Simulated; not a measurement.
# Collinear magnetic orders of GdCl3, part 2 of 2

Aim: find out whether GdCl3 carries moments, and which collinear order costs least.

Plane-wave spin-polarised DFT; first run at PBEsol with U = 6 eV on Gd f; each input names its own settings.

So far. Step 2 (Run 1 (ferro ++)): The run ends ferromagnetic, with moments up to 6.99 μB. Step 3 (Start 2: antiferro q=(0,0,1/2) +−+−): The run ends antiferromagnetic, with moments up to 6.99 μB.

**4. Start 3: antiferro +− (continued)**

Level of this step: PBEsol with U = 6 eV on Gd f; plane-wave spin-polarised DFT, collinear, default PAW files, self-consistent single point.

Site moment by atom:

```tsv
atom	site moment (μB)
Gd1	6.99
Gd2	-6.99
Cl3	0.01
Cl4	-0.01
Cl5	0.01
Cl6	-0.01
Cl7	0.01
Cl8	-0.01
```

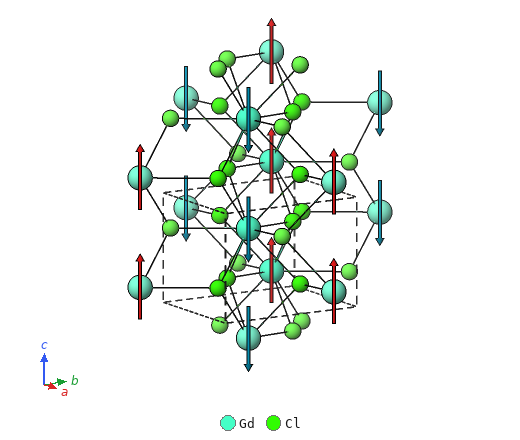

Site moment as arrows, the longest 6.99 μB. Up and down stand for the sign. Arrows give size and sign along the axis of quantisation, drawn up and down the page. The two directions have two colours. 1×1×2 cells are drawn. Some periodic images of atoms are drawn too.

The run ends antiferromagnetic, with moments up to 6.99 μB, 0.240 meV an atom above the first run in free energy.

**5. Run 4 (antiferro q=(0,1/2,0) +−+−)**

This order needs a doubled cell of 16 atoms.

Contents of input.yaml:

```yaml
crystal:
  lattice:
    - [7.363, 0.0, 0.0]
    - [-7.363, 12.7530900962, 0.0]
    - [0.0, 0.0, 4.105]
  atoms:
    - { symbol: Gd, position: [0.3333333333, 0.3333333334, 0.25], spin: 7.0 }
    - { symbol: Gd, position: [0.3333333333, 0.8333333333, 0.25], spin: -7.0 }
    - { symbol: Gd, position: [0.6666666667, 0.1666666666, 0.75], spin: 7.0 }
    - { symbol: Gd, position: [0.6666666667, 0.6666666666, 0.75], spin: -7.0 }
    - { symbol: Cl, position: [0.39, 0.15135, 0.25] }
    - { symbol: Cl, position: [0.39, 0.65135, 0.25] }
    - { symbol: Cl, position: [0.0873, 0.195, 0.75] }
    - { symbol: Cl, position: [0.0873, 0.695, 0.75] }
    - { symbol: Cl, position: [0.6973, 0.04365, 0.25] }
    - { symbol: Cl, position: [0.6973, 0.54365, 0.25] }
    - { symbol: Cl, position: [0.61, 0.34865, 0.75] }
    - { symbol: Cl, position: [0.61, 0.84865, 0.75] }
    - { symbol: Cl, position: [0.9127, 0.305, 0.25] }
    - { symbol: Cl, position: [0.9127, 0.805, 0.25] }
    - { symbol: Cl, position: [0.3027, 0.45635, 0.75] }
    - { symbol: Cl, position: [0.3027, 0.95635, 0.75] }
magnetization:
  spin_polarized: true
kpoints:
  mp_grid: { grid: [4, 2, 8] }
hamiltonian:
  xc: pbesol
  hubbard: { sites: [{ species: Gd, l: f, u_eff: 6.0 }] }
scf:
  occupations: { method: fermi_dirac, width: 0.1 }
  lower_state_search: "off"
checkpoint:
  write: ground.run
  compress: false
  write_wavefunctions: false
  write_every: 100000
```

Launch:

```console
$ dft run input.yaml --threads 4 --pin off --max-ram 15360MiB --backend cpu --events-out ev --progress --plain --runs-dir out
```

Numbers of over 12 decimals in the logs are rounded to 6 here.

What it wrote:

```text
[...]
Crystal: 16 atoms, lattice volume = 385.464 Å³
Basis set: ecut = 420 eV, 7535 PW (Γ)
Bands: 111, of which v1, the nominal top of the filled ones, is band 78 counted from 1 (77 counted from 0)
Symmetry: 4 space group operations
[...]
k-points: 30 of 64
[...]
Starting moments: Σ|m| = 28 μB on 4 of 16 sites
[...]
Free energy (F): -49677.603542 eV
[...]
Internal energy: -49677.603542 eV  (E = F + TS)
E sigma→0 (E₀):  -49677.603542 eV
Fermi energy:    7.273985 eV
[...]
Occupation matrices written to <dir>
[key lines of the parts left out:]
SCF converged after 17 iterations
Magnetization: 0.0000 μB (78.0000 up, 78.0000 down)
```

Wall time 2.4 min (4 threads of Arm Neoverse V1, shared host); peak memory 2.9 GiB.

The run ends antiferromagnetic, with moments up to 6.99 μB, 0.0695 meV an atom above the first run in free energy.

**6. Start 5: antiferro q=(0,1/2,0) +−−+**

The cell is doubled to 16 atoms to hold this order.

Edit input.yaml of step 5 so:

```diff
@@ -8,4 +8,4 @@
     - { symbol: Gd, position: [0.3333333333, 0.8333333333, 0.25], spin: -7.0 }
-    - { symbol: Gd, position: [0.6666666667, 0.1666666666, 0.75], spin: 7.0 }
-    - { symbol: Gd, position: [0.6666666667, 0.6666666666, 0.75], spin: -7.0 }
+    - { symbol: Gd, position: [0.6666666667, 0.1666666666, 0.75], spin: -7.0 }
+    - { symbol: Gd, position: [0.6666666667, 0.6666666666, 0.75], spin: 7.0 }
     - { symbol: Cl, position: [0.39, 0.15135, 0.25] }
```

What it wrote:

```text
[...]
Crystal: 16 atoms, lattice volume = 385.464 Å³
Basis set: ecut = 420 eV, 7535 PW (Γ)
Bands: 111, of which v1, the nominal top of the filled ones, is band 78 counted from 1 (77 counted from 0)
Symmetry: 4 space group operations
[...]
k-points: 30 of 64
[...]
Starting moments: Σ|m| = 28 μB on 4 of 16 sites
[...]
Free energy (F): -49677.602261 eV
[...]
Internal energy: -49677.602261 eV  (E = F + TS)
E sigma→0 (E₀):  -49677.602261 eV
Fermi energy:    7.286242 eV
[...]
Occupation matrices written to <dir>
[key lines of the parts left out:]
SCF converged after 18 iterations
Magnetization: 0.0000 μB (78.0000 up, 78.0000 down)
```

The job ended after 2.7 min (4 threads; peak memory 2.8 GiB).

The run ends antiferromagnetic, with moments up to 6.99 μB, 0.150 meV an atom above the first run in free energy.

**7. The states side by side**

Lowest of the starts tried; no proof of the ground state. Ranking, by row:

```tsv
typed order	final state	order kept	energy over the lowest (meV an atom)	energy (meV a magnetic atom)	largest moment (μB)	net moment (μB a cell)	atoms
ferro ++	ferromagnetic	yes	0	0	6.989	14	8
antiferro q=(0,0,1/2) +-+-	antiferromagnetic	yes	0.046	0.185	6.989	0	16
antiferro q=(0,1/2,0) +-+-	antiferromagnetic	yes	0.069	0.278	6.989	0	16
antiferro q=(0,1/2,0) +--+	antiferromagnetic	yes	0.15	0.598	6.989	0	16
antiferro +-	antiferromagnetic	yes	0.24	0.96	6.988	0	8
```

**8. Against a Heisenberg model**

Couplings from a run on the lowest state (constrained moments), the nearest shells, then any above a tenth of the largest J:

```tsv
pair	distance (Å)	mean J (meV)	range within the shell (meV)
Gd–Gd	4.11	-0.0287	0
Gd–Gd	4.72	0.0952	0
Gd–Gd	7.36	-2.3e-4	0
Gd–Gd	7.48	0.00217	0
Gd–Gd	8.21	-5.2e-4	0
Gd–Gd	8.43	-0.00269	0
Gd–Gd	8.75	1.0e-5	0
Gd–Gd	10.50	-5.0e-5	0
```

With E = −Σ J e·e over ordered pairs, summed pair by pair out to 11.11 Å, the orders cost (meV a magnetic atom):

```tsv
typed order	self-consistent	from the couplings
ferro ++	0.0	0.0
antiferro q=(0,0,1/2) +-+-	0.2	0.4
antiferro q=(0,1/2,0) +-+-	0.3	0.3
antiferro q=(0,1/2,0) +--+	0.6	0.7
antiferro +-	1.0	1.2
```

**9. Summary of results**

```json
{
 "lowest state found": "ferromagnetic (typed ferro ++)",
 "largest site moment in that state": "6.99 μB",
 "net moment a cell in that state": "14 μB",
 "next state": "antiferromagnetic, 0.185 meV a magnetic atom higher"
}
```

In words: Of the runs that finished, the ferromagnetic state from the start «ferro ++» lies lowest, with moments up to 6.99 μB, 0.18 meV a magnetic atom below the next, an antiferromagnetic state. The two lowest states lie so close that the mesh, the functional or spin–orbit coupling could swap them. The moments on Gd change by no more than 1 % between the orders, so they keep their size. The couplings rank the orders otherwise than the self-consistent runs; why was not tested.

Caveats: Only 5 distinct collinear end states were compared; further patterns, canted and longer-period orders are not in the ranking. The cell is a database entry; whether it is the phase that this substance takes at low temperature was not checked, so the results belong to this structure alone. The program's own search for lower states was off in the run that this rests on. The 4f shell is half filled, so it carries no orbital moment to first order.

[Logs and program files are shortened in this print: banners, set-up blocks, solver, clock and traceback lines can be left out without a mark of their own.]

[Logs are printed without paths, hosts, clocks, repeated set-up lines and the standing remarks that a program may print on its own settings, such as how far it seeks lower states.]

[Hosts, paths, dates, database ids (printed as entryN), source tags and the programs' standing remarks are cut or masked in the printed files.]

[Where a cell is said to come from a database of computed structures, the database is the Materials Project.]
